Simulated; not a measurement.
**CH₇BO₂Si: a spread of methods and bases**

Aim: run CH₇BO₂Si under a spread of inputs, and see what each costs and gives.

The runs use an electronic-structure code, Gaussian basis; the settings change from run to run.

### 1 The geometry

The geometry comes from an earlier relaxation with PBE0-D4 in a triple-zeta def2 set; it is a stationary point, not always the lowest conformer.

SMILES `COBO[SiH3]`, 12 atoms, charge 0, spin multiplicity 1.

Atoms are counted from 1 here; the program's logs count them from 0.

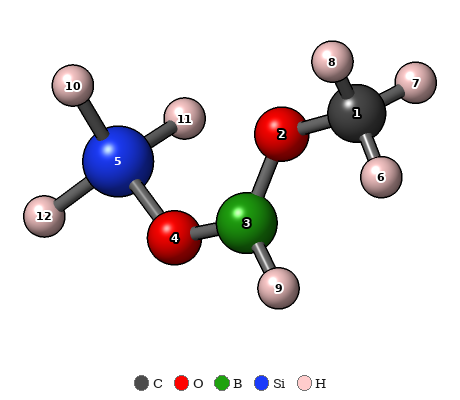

The geometry (carbon dark grey, oxygen red, boron green, silicon blue, hydrogen pink); atoms are numbered from 1 in the order of the file.

### 2 revPBE0/aug-cc-pVDZ

Set apart from the defaults: charge +1, multiplicity 2, atoms shaken by 0.08 Å, D3(BJ) dispersion.

File in.yaml:

```yaml
crystal:
  periodic: [false, false, false]
  atoms:
    - {symbol: C, position_ang: [-1.254698, -0.180586, 1.773373]}
    - {symbol: O, position_ang: [-0.333951, 0.026564, 0.619518]}
    - {symbol: B, position_ang: [-0.093230, -0.867538, -0.129630]}
    - {symbol: O, position_ang: [0.693213, -0.540485, -1.379643]}
    - {symbol: Si, position_ang: [1.434777, 0.747467, -1.628691]}
    - {symbol: H, position_ang: [-1.486856, -1.049994, 1.947564]}
    - {symbol: H, position_ang: [-0.858742, 0.102364, 2.654462]}
    - {symbol: H, position_ang: [-2.069584, 0.458993, 1.764851]}
    - {symbol: H, position_ang: [-0.606076, -2.049514, -0.016314]}
    - {symbol: H, position_ang: [0.396940, 1.783109, -1.985715]}
    - {symbol: H, position_ang: [2.301607, 1.142056, -0.711210]}
    - {symbol: H, position_ang: [2.061476, 0.353970, -2.874525]}
basis:
  gaussian: {orbitals: aug-cc-pVDZ}
total_charge: 1
magnetization: {spin_polarized: true, initial_magnetization: 1}
hamiltonian: {xc: {name: revPBE0}, dispersion: d3bj}
```

Launch:

```sh
$ dft run in.yaml --threads 4 --pin off --events-out ev --progress --plain --max-ram 10444MiB
```

The program printed:

```text
Functional definition: revPBE0
  name "revPBE0"
  cite "Zhang & Yang, Phys. Rev. Lett. 80, 890 (1998) doi:10.1103/PhysRevLett.80.890"
  cite "Adamo & Barone, J. Chem. Phys. 110, 6158 (1999) doi:10.1063/1.478522"
  cite "Perdew, Burke & Ernzerhof, Phys. Rev. Lett. 77, 3865 (1996) doi:10.1103/PhysRevLett.77.3865"
  parameter a = 0.25
  parameter kappa = 1.245
  parameter beta = 0.06672455060314922
  exchange = (1 - a)*pbe_x(kappa = kappa, mu = beta*pi^2/3) + a*exact_x
  correlation = pbe_c(beta = beta)
1591 factors; their error is unknown
mean field evaluation 1: about -13767.1588 eV, gradient 6.6e1 eV
mean field evaluation 2: about -13724.5285 eV, gradient 1.2e2 eV
mean field evaluation 4: about -13783.9580 eV, gradient 1.0e1 eV
mean field evaluation 8: about -13784.3916 eV, gradient 2.7e-1 eV
mean field evaluation 16: about -13784.4492 eV, gradient 1.1e-2 eV
mean field evaluation 32: about -13784.4493 eV, gradient 1.9e-5 eV
mean field -13784.44925604 eV, -506.5691667243 hartree, gradient 1.9e-5 eV, S^2 0.760822; 5 other end points of the search recorded, 0 dependent functions left out
reference -13784.44933126 eV, -506.5691694885 hartree; 24, 23 occupied and 158, 159 virtual orbitals, 1591 factors
Total energy: -13784.90924986 eV, -506.5860711854 hartree
```

It took 4 s on 4 threads of AMD EPYC 9R45, shared host; peak memory 0.66 GiB.

⟨S²⟩ 0.761.

### 3 SPW92/ANO-RCC-VTZP

Options: unrestricted orbitals, coordinates scaled by 1.05, a grid of angular degree 11, finite nuclei, high accuracy, the search for lower states set to light.

File in.yaml:

```yaml
crystal:
  periodic: [false, false, false]
  atoms:
    - {symbol: C, position_ang: [-1.305234, -0.094041, 1.901474]}
    - {symbol: O, position_ang: [-0.443596, 0.084820, 0.710259]}
    - {symbol: B, position_ang: [-0.153659, -0.986797, -0.178456]}
    - {symbol: O, position_ang: [0.680469, -0.738196, -1.304292]}
    - {symbol: Si, position_ang: [1.450890, 0.734189, -1.814143]}
    - {symbol: H, position_ang: [-1.671610, -1.178199, 1.996136]}
    - {symbol: H, position_ang: [-0.709992, 0.185442, 2.840644]}
    - {symbol: H, position_ang: [-2.211428, 0.603505, 1.818524]}
    - {symbol: H, position_ang: [-0.619397, -2.141404, 0.016024]}
    - {symbol: H, position_ang: [0.391988, 1.845467, -2.085367]}
    - {symbol: H, position_ang: [2.461786, 1.227152, -0.734785]}
    - {symbol: H, position_ang: [2.210529, 0.400101, -3.130420]}
basis:
  gaussian: {orbitals: ANO-RCC-VTZP, final_grid: {core_spheres: 5, valence_spheres: 4, degree: 11}, nuclear_model: gaussian}
magnetization: {spin_polarized: true, initial_magnetization: 0}
hamiltonian: {xc: {name: SPW92}}
accuracy: high
scf: {lower_state_search: light}
output: {forces: true}
```

The command is unchanged.

The program printed, cut to the lines that bear on the results:

```text
Functional definition: SPW92
  name "SPW92"
  cite "Dirac, Proc. Camb. Phil. Soc. 26, 376 (1930) doi:10.1017/S0305004100016108"
  cite "Slater, Phys. Rev. 81, 385 (1951) doi:10.1103/PhysRev.81.385"
  cite "Perdew & Wang, Phys. Rev. B 45, 13244 (1992) doi:10.1103/PhysRevB.45.13244"
[...]
4941 factors; integrals over basis functions are off by at most 3.5e-9 eV
[...]
mean field -13744.70045032 eV, -505.1084250566 hartree, gradient 2.6e-8 eV, S^2 0.000000; 0 other end points of the search recorded, 0 dependent functions left out
[...]
reference -13744.70045908 eV, -505.1084253786 hartree; 24, 24 occupied and 228, 228 virtual orbitals, 4941 factors
Total energy: -13744.70045908 eV, -505.1084253786 hartree
Relativity: scalar
Atom 0 at    -1.305234    -0.094041     1.901474 Å, force     0.326210    -0.096269    -0.521178 eV/Å
[...]
Atom 2 at    -0.153659    -0.986797    -0.178456 Å, force     0.472083     1.404395    -0.090085 eV/Å
Atom 3 at     0.680469    -0.738196    -1.304292 Å, force    -0.743056     1.173457     1.587178 eV/Å
Atom 4 at     1.450890     0.734189    -1.814143 Å, force    -0.423962    -0.741592     0.329475 eV/Å
Atom 5 at    -1.671610    -1.178199     1.996136 Å, force     0.444683     1.170599    -0.173663 eV/Å
Atom 6 at    -0.709992     0.185442     2.840644 Å, force    -0.596562    -0.274836    -1.210084 eV/Å
Atom 7 at    -2.211428     0.603505     1.818524 Å, force     1.147878    -0.766019    -0.021913 eV/Å
Atom 8 at    -0.619397    -2.141404     0.016024 Å, force     0.445878     1.002483    -0.233335 eV/Å
Atom 9 at     0.391988     1.845467    -2.085367 Å, force     0.621396    -0.708512     0.186136 eV/Å
Atom 10 at     2.461786     1.227152    -0.734785 Å, force    -0.642067    -0.330031    -0.637182 eV/Å
Atom 11 at     2.210529     0.400101    -3.130420 Å, force    -0.523332     0.106132     0.847517 eV/Å
Dipole moment:    -0.168725     0.096002     0.288081 e Å
```

Run time: 80 s. Hardware: 4 threads of AMD EPYC 9R45, shared host; peak memory 2.3 GiB.

Largest force 2.109 eV/Å, dipole 1.67 D, ⟨S²⟩ 0.000.

### 4 r2SCAN50/aug-pcseg-2

Set apart from the defaults: charge -1, multiplicity 2, atoms shaken by 0.08 Å.

File in.yaml:

```yaml
crystal:
  periodic: [false, false, false]
  atoms:
    - {symbol: C, position_ang: [-1.222176, 0.083304, 1.846233]}
    - {symbol: O, position_ang: [-0.428442, -0.157414, 0.738203]}
    - {symbol: B, position_ang: [-0.331986, -0.792466, -0.195234]}
    - {symbol: O, position_ang: [0.769531, -0.800372, -1.287917]}
    - {symbol: Si, position_ang: [1.235681, 0.700885, -1.815093]}
    - {symbol: H, position_ang: [-1.532635, -1.084128, 1.979839]}
    - {symbol: H, position_ang: [-0.561835, 0.214986, 2.610814]}
    - {symbol: H, position_ang: [-2.090454, 0.643080, 1.748277]}
    - {symbol: H, position_ang: [-0.443342, -2.111994, 0.038084]}
    - {symbol: H, position_ang: [0.431493, 1.671148, -1.898948]}
    - {symbol: H, position_ang: [2.417963, 1.153852, -0.725022]}
    - {symbol: H, position_ang: [2.004729, 0.406116, -3.092980]}
basis:
  gaussian: {orbitals: aug-pcseg-2}
total_charge: -1
magnetization: {spin_polarized: true, initial_magnetization: 1}
hamiltonian: {xc: {name: r2SCAN50}}
```

The command is unchanged.

The program printed, cut to the lines that bear on the results:

```text
Functional definition: r2SCAN50
  name "r2SCAN50"
  cite "Bursch, Neugebauer, Ehlert & Grimme, J. Chem. Phys. 156, 134105 (2022) doi:10.1063/5.0086040"
  cite "Furness, Kaplan, Ning, Perdew & Sun, J. Phys. Chem. Lett. 11, 8208 (2020) doi:10.1021/acs.jpclett.0c02405"
  cite "Furness, Kaplan, Ning, Perdew & Sun, J. Phys. Chem. Lett. 11, 9248 (2020) doi:10.1021/acs.jpclett.0c03077"
  parent r2scan
[...]
1686 factors; their error is unknown
[...]
mean field -13794.55139185 eV, -506.9404133676 hartree, gradient 1.8e-5 eV, S^2 0.750111; 10 other end points of the search recorded, 0 dependent functions left out
reference -13794.55142857 eV, -506.9404147171 hartree; 25, 24 occupied and 370, 371 virtual orbitals, 1686 factors
Total energy: -13794.55142857 eV, -506.9404147171 hartree
```

Wall time 50 s (4 threads of AMD EPYC 9R45, shared host); peak memory 2.9 GiB.

⟨S²⟩ 0.750.

### 5 RPA/def2-mTZVP

This run has the search for lower states set to light.

File in.yaml:

```yaml
crystal:
  periodic: [false, false, false]
  atoms:
    - {symbol: C, position_ang: [-1.243080, -0.089563, 1.810927]}
    - {symbol: O, position_ang: [-0.422472, 0.080781, 0.676437]}
    - {symbol: B, position_ang: [-0.146342, -0.939807, -0.169958]}
    - {symbol: O, position_ang: [0.648066, -0.703044, -1.242183]}
    - {symbol: Si, position_ang: [1.381800, 0.699228, -1.727755]}
    - {symbol: H, position_ang: [-1.592010, -1.122094, 1.901081]}
    - {symbol: H, position_ang: [-0.676182, 0.176612, 2.705375]}
    - {symbol: H, position_ang: [-2.106122, 0.574766, 1.731927]}
    - {symbol: H, position_ang: [-0.589902, -2.039433, 0.015261]}
    - {symbol: H, position_ang: [0.373322, 1.757588, -1.986063]}
    - {symbol: H, position_ang: [2.344558, 1.168717, -0.699795]}
    - {symbol: H, position_ang: [2.105265, 0.381049, -2.981352]}
basis:
  gaussian: {orbitals: def2-mTZVP}
hamiltonian: {xc: {name: HF}}
correlation: {method: rpa}
scf: {lower_state_search: light}
```

The command is unchanged.

The program printed:

```text
Functional definition: HF
  name "HF"
  cite "Fock, Z. Phys. 61, 126 (1930) doi:10.1007/BF01340294"
  parent pbe
  exchange = exact_x
  correlation = 0
1209 factors; integrals over basis functions are off by at most 1.1e-3 eV
mean field evaluation 1: about -13751.0446 eV, gradient 4.4e1 eV
mean field evaluation 2: about -13751.1326 eV, gradient 4.4e1 eV
mean field evaluation 4: about -13755.1432 eV, gradient 4.0e0 eV
mean field evaluation 8: about -13755.1978 eV, gradient 2.1e-1 eV
mean field -13755.19792420 eV, -505.4942001065 hartree, gradient 6.2e-7 eV, S^2 0.000000; 0 other end points of the search recorded, 0 dependent functions left out
9 core orbitals not correlated: weight in the atoms' cores, before any rotation towards them, 1.000 or more for the frozen orbitals, at most 0.000 for the correlated occupied ones
reference -13755.19792420 eV, -505.4942001065 hartree; 15, 15 occupied and 105, 105 virtual orbitals, 1209 factors
Total energy: -13776.57605685 eV, -506.2798319905 hartree
```

Run time: 0.6 s. Hardware: 4 threads of AMD EPYC 9R45, shared host.

### 6 rPW86-PBE/def2-mTZVPP

Options: atoms shaken by 0.08 Å, D3(BJ) dispersion, high accuracy.

File in.yaml:

```yaml
crystal:
  periodic: [false, false, false]
  atoms:
    - {symbol: C, position_ang: [-1.234214, -0.073468, 1.791945]}
    - {symbol: O, position_ang: [-0.238754, 0.090587, 0.615982]}
    - {symbol: B, position_ang: [-0.174834, -1.020600, -0.191169]}
    - {symbol: O, position_ang: [0.762624, -0.769783, -1.251012]}
    - {symbol: Si, position_ang: [1.344336, 0.723956, -1.855763]}
    - {symbol: H, position_ang: [-1.650020, -1.215245, 1.881777]}
    - {symbol: H, position_ang: [-0.593428, 0.222315, 2.728567]}
    - {symbol: H, position_ang: [-2.172033, 0.516854, 1.774572]}
    - {symbol: H, position_ang: [-0.578362, -1.972317, -0.118335]}
    - {symbol: H, position_ang: [0.396464, 1.829114, -1.987433]}
    - {symbol: H, position_ang: [2.506837, 1.143906, -0.690759]}
    - {symbol: H, position_ang: [1.931383, 0.400756, -2.896488]}
basis:
  gaussian: {orbitals: def2-mTZVPP}
hamiltonian: {xc: {name: rPW86-PBE}, dispersion: d3bj}
accuracy: high
output: {forces: true}
```

Launched as before.

The program printed, cut to the lines that bear on the results:

```text
Functional definition: rPW86-PBE
  name "rPW86-PBE"
  cite "Murray, Lee & Langreth, J. Chem. Theory Comput. 5, 2754 (2009) doi:10.1021/ct900365q"
  cite "Perdew, Burke & Ernzerhof, Phys. Rev. Lett. 77, 3865 (1996) doi:10.1103/PhysRevLett.77.3865"
  parent pbe
[...]
3192 factors; integrals over basis functions are off by at most 3.2e-8 eV
[...]
mean field -13822.33105721 eV, -507.9612972400 hartree, gradient 2.4e-8 eV, S^2 0.000000; 0 other end points of the search recorded, 0 dependent functions left out
[...]
reference -13822.33107350 eV, -507.9612978385 hartree; 24, 24 occupied and 124, 124 virtual orbitals, 3192 factors
Total energy: -13822.54078632 eV, -507.9690046426 hartree
Atom 0 at    -1.234214    -0.073468     1.791945 Å, force     1.038326    -1.732247     1.317347 eV/Å
Atom 1 at    -0.238754     0.090587     0.615982 Å, force    -2.944332    -0.842291     1.913629 eV/Å
Atom 2 at    -0.174834    -1.020600    -0.191169 Å, force     4.738189     6.330803    -2.230986 eV/Å
Atom 3 at     0.762624    -0.769783    -1.251012 Å, force    -1.431348    -0.148466     0.161691 eV/Å
Atom 4 at     1.344336     0.723956    -1.855763 Å, force    -1.327224     1.068552     8.936397 eV/Å
Atom 5 at    -1.650020    -1.215245     1.881777 Å, force     1.368421     2.399138    -0.216912 eV/Å
Atom 6 at    -0.593428     0.222315     2.728567 Å, force    -1.318766    -0.666077    -1.536367 eV/Å
Atom 7 at    -2.172033     0.516854     1.774572 Å, force     0.744452     0.335986    -0.655126 eV/Å
Atom 8 at    -0.578362    -1.972317    -0.118335 Å, force    -2.483107    -4.936151     0.712710 eV/Å
Atom 9 at     0.396464     1.829114    -1.987433 Å, force    -0.452436     0.183559    -0.093590 eV/Å
Atom 10 at     2.506837     1.143906    -0.690759 Å, force    -1.452312    -0.227681    -1.645844 eV/Å
Atom 11 at     1.931383     0.400756    -2.896488 Å, force     3.520137    -1.765126    -6.662951 eV/Å
Dipole moment:    -0.419590     0.044630     0.216476 e Å
```

Wall time 4.5 s (4 threads of AMD EPYC 9R45, shared host); peak memory 0.72 GiB.

Largest force 9.097 eV/Å, dipole 2.28 D.

[end of part 1 of 2]
